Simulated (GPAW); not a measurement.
# How little is enough? Convergence of the optics of LiBr

Which mesh, basis and number of bands does the spectrum of LiBr need?

Program: GPAW 26.7.0. Level of theory: DFT, PBE, plane-wave PAW (GPAW data sets), scalar-relativistic, RPA, optical limit. Results are calculated unless marked as measured.

## Step 1: Set-up

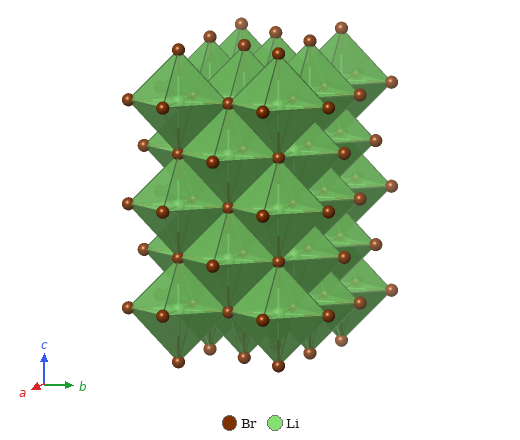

The starting structure, seen slightly off an axis (bromine brown, lithium green). 2×1×2 cells are drawn. This picture shows the conventional cell, with its axes. Some periodic images of atoms are drawn too.

## Step 2: Ground state

The self-consistent density comes first; it also tells whether there is a gap, which decides the occupations and the need for a Drude term.

gs.py

```python
from ase import Atoms
from ase.dft.bandgap import bandgap
from gpaw import GPAW, PW, FermiDirac

atoms = Atoms(['Br', 'Li'],
              cell=[[0.000000000000, 2.750650000000, 2.750650000000],
                    [2.750650000000, 0.000000000000, 2.750650000000],
                    [2.750650000000, 2.750650000000, 0.000000000000]],
              scaled_positions=[[0.500000000000, 0.500000000000, 0.500000000000],
                                [0.000000000000, 0.000000000000, 0.000000000000]],
              pbc=[True, True, True])
atoms.calc = GPAW(mode=PW(500), xc='PBE', kpts={'size': (7, 7, 7), 'gamma': True},
                  occupations=FermiDirac(0.05), maxiter=150, txt='gs.txt')
print('energy (eV)', atoms.get_potential_energy())
print('Fermi level (eV)', atoms.calc.get_fermi_level())
print('valence electrons', atoms.calc.get_number_of_electrons())
print('gap (eV)', bandgap(atoms.calc, output=None)[0])
print('direct gap (eV)', bandgap(atoms.calc, direct=True, output=None)[0])
atoms.calc.write('gs.gpw')
```

Command:

```console
$ OMP_NUM_THREADS=1 python gs.py
```

Numbers of over 12 decimals in the logs are rounded to 6 here.

What it wrote:

```text
__  _  _
 | _ |_)|_||  |
 |__||  | ||/\| - 26.7.0

Versions:
  Python: 3.12.14
  ASE:    3.29.0
  Numpy:  2.5.5
  Scipy:  1.18.1
  Libxc:  7.0.0

Input parameters:
  mode=PW(ecut=500.0),
  kpts=MonkhorstPack(size=(7, 7, 7), gamma=True),
  maxiter=150,
  occupations=Occupations(name='fermi-dirac', width=0.05, fixmagmom=False),
  xc=XC(name='PBE')

Diagonalizing LCAO Hamiltonian
Converting LCAO to pw mode

[...]
|          1 |         0.844 |     2.000 |
|          2 |         0.844 |     2.000 |
[...]
|          6 |        13.126 |     0.000 |
|          7 |        13.126 |     0.000 |

Gap: 4.936 eV
Transition (v -> c):
  (s=0, k=0, n=3, [0.00, 0.00, 0.00]) -> (s=0, k=0, n=4, [0.00, 0.00, 0.00])
No difference between direct/indirect transitions

--- standard output ---
energy (eV) -6.608562
Fermi level (eV) 3.111678
valence electrons 8.0
gap (eV) 4.936329
direct gap (eV) 4.936329
[key lines of the parts left out:]
Converged in 7 steps
Free energy:      -6.608562
dipole moment: (-3.170406, -3.170406, -3.170406)  # |e|*Ang
```

Elapsed: 4.6 s, on 1 thread of Arm Neoverse V1, shared host; peak memory 0.15 GiB.

There is a gap, 4.94 eV on this mesh (points off the mesh can give less), so no carriers' term is needed.

## Step 3: Bands for the response

The response needs many more empty bands than the density does.

nscf.py

```python
from ase.dft.bandgap import bandgap
from gpaw import GPAW, FermiDirac

calc = GPAW('gs.gpw').fixed_density(kpts={'size': (11, 11, 11), 'gamma': True}, nbands=44, convergence={'bands': 38},
                                    occupations=FermiDirac(0.001), txt='nscf.txt')
print('gap (eV)', bandgap(calc, output=None)[0])
print('direct gap (eV)', bandgap(calc, direct=True, output=None)[0])
print('top band over the Fermi level (eV)', min(calc.get_eigenvalues(kpt=k)[37] for k in range(len(calc.get_ibz_k_points()))) - calc.get_fermi_level())
calc.write('full.gpw', mode='all')
```

Command:

```console
$ OMP_NUM_THREADS=1 python nscf.py
```

What it wrote:

```text
Diagonalizing LCAO Hamiltonian
Converting LCAO to pw mode
convergence criteria:
- Maximum integral of absolute [eigenst]ate change: 4e-08 eV^2 / valence electron
maximum number of iterations: 150

SCF iterations
|iter     |      energy | eigst |  dens |
|iter:   1||             | +4.05 |       |
|iter:   2||             | +2.71 |       |
|iter:   3||             | +1.68 |       |
[...]
|iter:  13||             | -6.80 |       |
|iter:  14||             | -7.38 |       |
|iter:  15||             | -7.88c|       |
SCF steps: 15
  __  _  _
 | _ |_)|_||  |
 |__||  | ||/\| - 26.7.0

Versions:
  Python: 3.12.14
  ASE:    3.29.0
  Numpy:  2.5.5
  Scipy:  1.18.1
  Libxc:  7.0.0

Input parameters:
  mode=PW(ecut=500.0),
  convergence={'bands': 38},
  gpts=array([21, 21, 21]),
  kpts=MonkhorstPack(size=(11, 11, 11), gamma=True),
  maxiter=150,
  nbands=44,
  occupations=Occupations(name='fermi-dirac', width=0.001, fixmagmom=False),
  parallel={},
  xc=XC(name='PBE')

--- standard output ---
gap (eV) 4.930098
direct gap (eV) 4.936329
top band over the Fermi level (eV) 43.201529
```

The job ended after 78 s (1 thread; peak memory 0.2 GiB).

## Step 4: Dielectric function, RPA

Transitions between filled and empty bands, summed over the zone, give the optical response, so mesh, band count and broadening shape it.

The induced potential is part of this response.

df.py

```python
from gpaw.response.df import DielectricFunction

df = DielectricFunction('full.gpw', frequencies={'type': 'nonlinear', 'domega0': 0.03, 'omega2': 8},
                        ecut=60,
                        eta=0.15,
                        nbands=38,
                        txt='df.txt')
for direction in ['x']:
    df.get_dielectric_function(xc='RPA', direction=direction, filename=f'df_{direction}.csv')
```

Command:

```console
$ OMP_NUM_THREADS=1 python df.py
```

What it wrote:

```text
Using integrator: PointIntegrator
NonLinearFrequencyDescriptor(from 0.000 to 63.145 eV, 494 points)
Nonperiodic BCs:  [False False False]
Using integrator: PointIntegrator
NonLinearFrequencyDescriptor(from 0.000 to 63.145 eV, 494 points)
Nonperiodic BCs:  [False False False]

Calculating chi0 body with:
    Ground state adapter containing:
    Number of spins: 1
    Number of kpoints: 1331
    Number of irreducible kpoints: 56
    Number of completely occupied states: 4
    Number of partially occupied states: 4

    Linear response parametrization:
    q_c: [0.0, 0.0, 0.0]
[...]
Calculating chi0 optical extensions with:
    Ground state adapter containing:
    Number of spins: 1
    Number of kpoints: 1331
    Number of irreducible kpoints: 56
    Number of completely occupied states: 4
    Number of partially occupied states: 4

    Linear response parametrization:
    Number of frequency points: 494
    Planewave cutoff: 60.0
    Number of bands: 38
    Number of planewaves: 59
    Broadening (eta): 0.15
Integrating chi0 head and wings.

Symmetries of q_c:
    Direct symmetries (Uq -> q): 48
    Indirect symmetries (TUq -> q): 0
In total 48 allowed symmetries.

56 groups of equivalent kpoints. 95.792637% reduction.

Integral kind: spectral function wings
```

Wall time 7.9 s (1 thread); peak memory 0.27 GiB.

The Im ε, E ∥ x has structure finer than the step of the table below, so its rows give means over 1 eV, whole bins alone (the curve runs from 0 to 15.0 eV). Peaks (eV: height): 7.0: 4.55, 7.8: 6.07, 8.9: 4.21.

Values under the direct gap are tails of Lorentzian lines. Table of Im ε, E ∥ x by photon energy; means over each step:

```tsv
photon energy (eV)	Im ε, E ∥ x
1	0.00944
2	0.0213
3	0.0403
4	0.0839
5	0.416
6	2.27
7	3.81
8	4.19
9	3.74
10	3.43
11	3.14
12	2.43
13	1.22
14	0.755
```

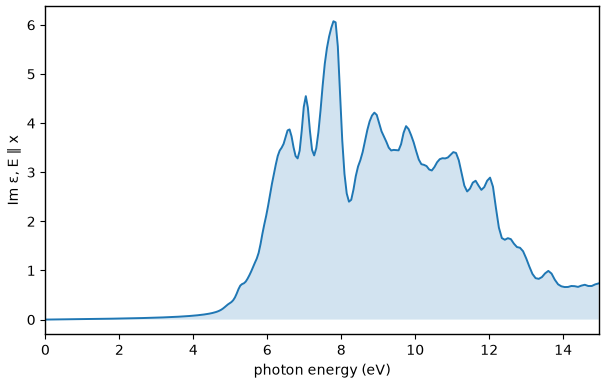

Im ε, E ∥ x against photon energy.

## Step 5: K-mesh of the sum at mesh points

A plain sum over mesh points converges slowly, because sharp features of the joint density of states are sampled at few places.

Changes to df.py since step 4:

```diff
@@ -5,3 +5,3 @@
                         eta=0.15,
-                        nbands=38,
+                        nbands=26,
                         txt='df.txt')
```

Each run of this series follows a band step on its own mesh, and only the first axis is run.

```tsv
k-mesh of the sum at mesh points	electronic dielectric constant ε∞, mean over x, y and z (by symmetry where fewer were run)	against the last (%)	curve against the last (%)	time	memory (GiB)
4×4×4	3.293	+5.52	46.3	8.9 s	0.26
6×6×6	3.136	+0.50	20.7	15 s	0.26
8×8×8	3.121	+0.00	13.6	25 s	0.26
11×11×11	3.121	+0.00	0.0	85 s	0.27
```

The curve's departure is the area between Im ε of a run and of the last, over the area under the last, as far as both reach. Times are for 1 thread of Arm Neoverse V1, shared host, the bands' step included.

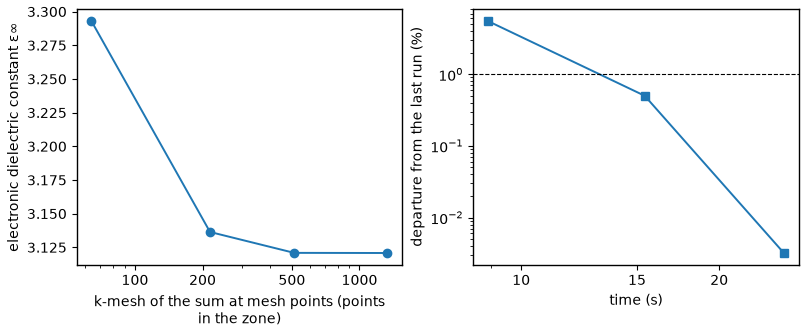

The result against the k-mesh of the sum at mesh points, and its departure from the last run against time; the dashed line marks 1 %.

The Im ε has structure finer than the step of the table below, so its rows give means over 0.5 eV, whole bins alone (the curve runs from 0 to 15.0 eV). Peaks (eV: height): 4×4×4 6.12: 7.65, 7.61: 9.86, 9.42: 3.10, 11.48: 7.11; 8×8×8 6.07: 2.96, 6.66: 4.35, 7.67: 5.50, 9.75: 4.18, 10.59: 3.83; 11×11×11 7.04: 4.55, 7.79: 6.07, 8.89: 4.21.

The runs together. Table of Im ε by photon energy; means over each step:

```tsv
photon energy (eV)	4×4×4	8×8×8	11×11×11
0.5	0.00558	0.00456	0.00455
1.0	0.0115	0.00939	0.00937
1.5	0.0183	0.0148	0.0147
2.0	0.0266	0.0212	0.0211
2.5	0.0374	0.0292	0.0290
3.0	0.0529	0.0399	0.0397
3.5	0.0781	0.0557	0.0551
4.0	0.130	0.0821	0.0806
4.5	0.343	0.148	0.137
5.0	1.16	0.368	0.373
5.5	1.20	0.987	0.925
6.0	5.66	2.36	2.26
6.5	2.07	3.30	3.60
7.0	2.69	3.97	3.82
7.5	7.61	4.71	4.70
8.0	4.05	3.98	4.21
8.5	2.69	3.72	3.21
9.0	2.68	3.68	3.96
9.5	2.78	3.76	3.56
10.0	2.33	2.94	3.51
10.5	1.97	3.40	3.15
11.0	3.06	3.12	3.30
11.5	6.01	3.22	2.74
12.0	2.11	2.26	2.62
12.5	1.78	1.83	1.64
13.0	1.40	1.15	1.21
13.5	0.943	0.784	0.900
14.0	0.769	0.794	0.702
14.5	0.771	0.761	0.686
```

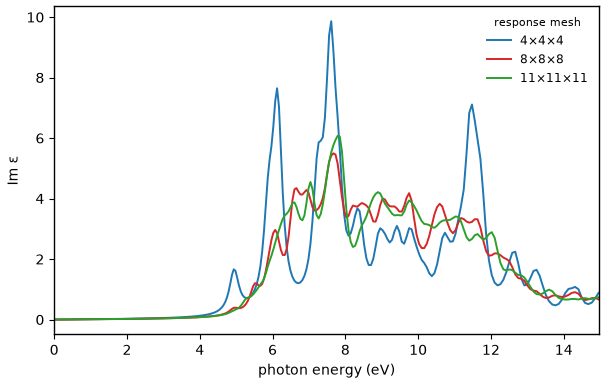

Im ε, plotted against photon energy.

From 6×6×6 on, the result stays within 1 % of the last run, at 18 % of its time. The curve still moves by 14 % between the last two runs.

## Step 6: Number of bands

Each empty band adds transitions at higher energy and a little to the static response.

Changes to df.py since step 5:

```diff
@@ -5,3 +5,3 @@
                         eta=0.15,
-                        nbands=26,
+                        nbands=7,
                         txt='df.txt')
```

The other runs of the series differ from it in this setting alone.

```tsv
number of bands	electronic dielectric constant ε∞, mean over x, y and z (by symmetry where fewer were run)	against the last (%)	time	memory (GiB)
7 bands	2.957	-5.25	81 s	0.24
9 bands	3.082	-1.25	81 s	0.24
14 bands	3.111	-0.32	82 s	0.25
24 bands	3.118	-0.08	84 s	0.26
38 bands	3.121	+0.00	85 s	0.27
```

Times are for 1 thread of Arm Neoverse V1, shared host, the bands' step included.

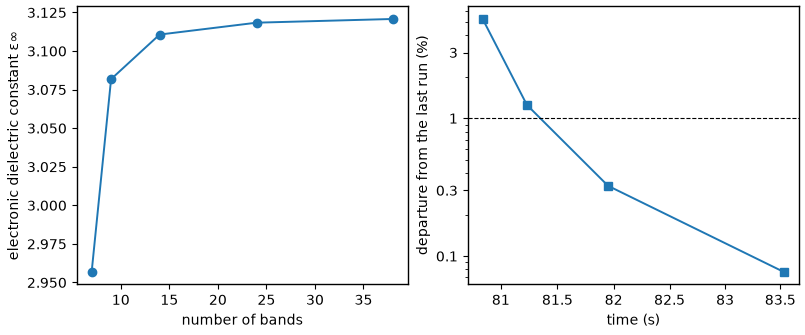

The result against the number of bands, and its departure from the last run against time; the dashed line marks 1 %.

The runs together. Table of Im ε by photon energy; read off at these points:

```tsv
photon energy (eV)	7 bands	14 bands	38 bands
0.0	0	0	0
0.5	0.00456	0.00452	0.00454
1.0	0.00939	0.00929	0.00934
1.5	0.0148	0.0146	0.0147
2.0	0.0211	0.0209	0.0210
2.5	0.0291	0.0288	0.0289
3.0	0.0397	0.0393	0.0395
3.5	0.0551	0.0545	0.0548
4.0	0.0801	0.0793	0.0796
4.5	0.132	0.131	0.132
5.0	0.342	0.341	0.342
```

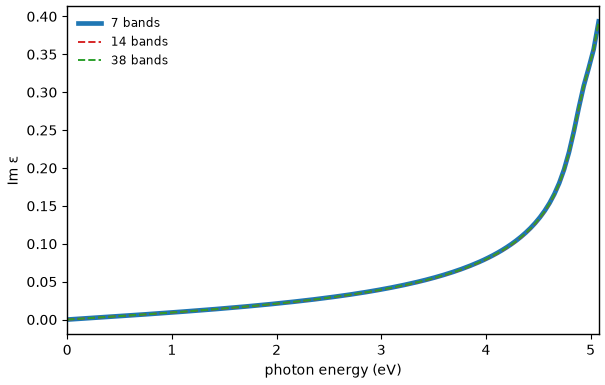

Im ε, plotted against photon energy.

From 14 bands on, the result stays within 1 % of the last run, at 96 % of its time.

## Step 7: Local-field cutoff

This series holds local fields. The dielectric matrix grows with this cutoff, and its cost grows faster.

df.py

```python
from gpaw.response.df import DielectricFunction

df = DielectricFunction('full.gpw', frequencies={'type': 'nonlinear', 'domega0': 0.03, 'omega2': 8},
                        ecut=10,
                        eta=0.15,
                        nbands=38,
                        txt='df.txt')
for direction in ['x']:
    df.get_dielectric_function(xc='RPA', direction=direction, filename=f'df_{direction}.csv')
```

The other runs of the series differ from it in this setting alone.

```tsv
local-field cutoff	electronic dielectric constant ε∞, mean over x, y and z (by symmetry where fewer were run)	against the last (%)	main peak (eV)	curve against the last (%)	time	memory (GiB)
10 eV	3.711	+19.15	7.70	39.4	84 s	0.19
20 eV	3.144	+0.94	7.75	4.6	85 s	0.2
40 eV	3.138	+0.75	7.78	2.9	85 s	0.2
60 eV	3.121	+0.20	7.81	0.4	85 s	0.27
100 eV	3.116	+0.03	7.82	0.1	88 s	0.47
150 eV	3.115	+0.00	7.82	0.0	92 s	0.82
```

Times are for 1 thread of Arm Neoverse V1, shared host, the bands' step included.

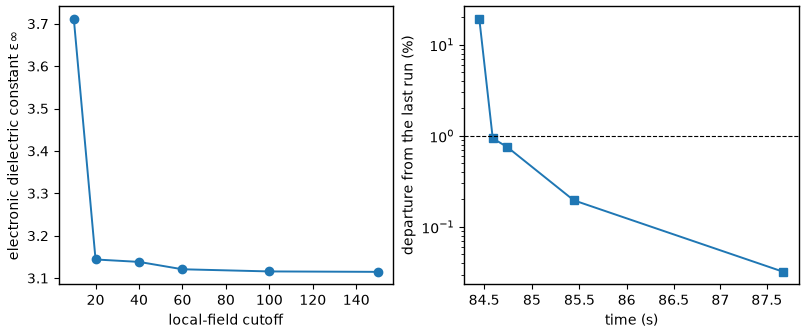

The result against the local-field cutoff, and its departure from the last run against time; the dashed line marks 1 %.

The Im ε has structure finer than the step of the table below, so its rows give means over 1 eV, whole bins alone (the curve runs from 0 to 15.0 eV). Peaks (eV: height): 10 eV 7.0: 6.00, 7.7: 8.33, 8.8: 7.90; 60 eV 7.0: 4.55, 7.8: 6.07, 8.9: 4.21; 150 eV 7.0: 4.52, 7.8: 6.08, 8.9: 4.22.

The runs together. The Im ε by photon energy; means over each step:

```tsv
photon energy (eV)	10 eV	60 eV	150 eV
1	0.0127	0.00944	0.00938
2	0.0287	0.0213	0.0211
3	0.0540	0.0403	0.0400
4	0.111	0.0839	0.0831
5	0.514	0.416	0.410
6	2.92	2.27	2.24
7	5.18	3.81	3.78
8	6.07	4.19	4.20
9	6.91	3.74	3.75
10	4.80	3.43	3.43
11	3.08	3.14	3.14
12	1.71	2.43	2.43
13	0.955	1.22	1.22
14	0.747	0.755	0.753
```

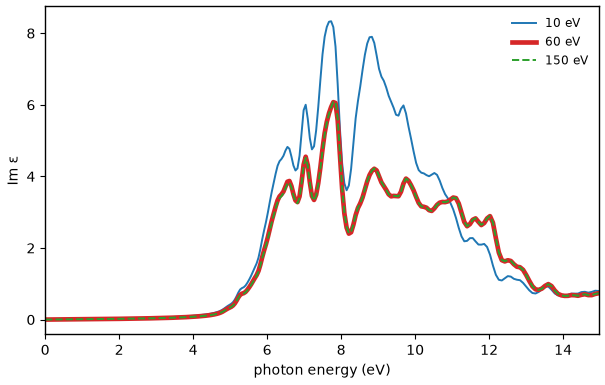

Im ε against photon energy.

From 20 eV on, the result stays within 1 % of the last run, at 92 % of its time. The whole curve is within 5 % from 20 eV on. The first run holds no local fields at all, since the cutoff lies under the shortest reciprocal vector.

## Step 8: Outcome

```
k-mesh of the sum at mesh points : 6×6×6 (3.136, 15 s)
number of bands                  : 14 bands (3.111, 82 s)
local-field cutoff               : 20 eV (3.144, 85 s)
```

In words: Settings that hold the static response within 1 %: local-field cutoff: 20 eV; k-mesh of the sum at mesh points: 6×6×6; number of bands: 14 bands. The static response is most sensitive to the local-field cutoff, where the cheapest run is off by 19.2 %. For the whole curve within 5 %: local-field cutoff: 20 eV. Converging each setting alone doesn't prove that they hold together. Convergence concerns the numerics only. Excitons and phonon-assisted transitions are missing; PBE gaps are as a rule too small, which pulls the onset down and ε∞ up. The sum runs over mesh points, so small or evenly spaced maxima can still be ripples of the mesh.

[Machine, clock and banner lines and Python warnings are left out of the logs.]

[Logs are printed without paths, hosts, clocks, repeated set-up lines and the standing remarks that a program may print on its own settings, such as how far it seeks lower states.]

[Hosts, paths, dates, database ids (printed as entryN), source tags and the programs' standing remarks are cut or masked in the printed files.]
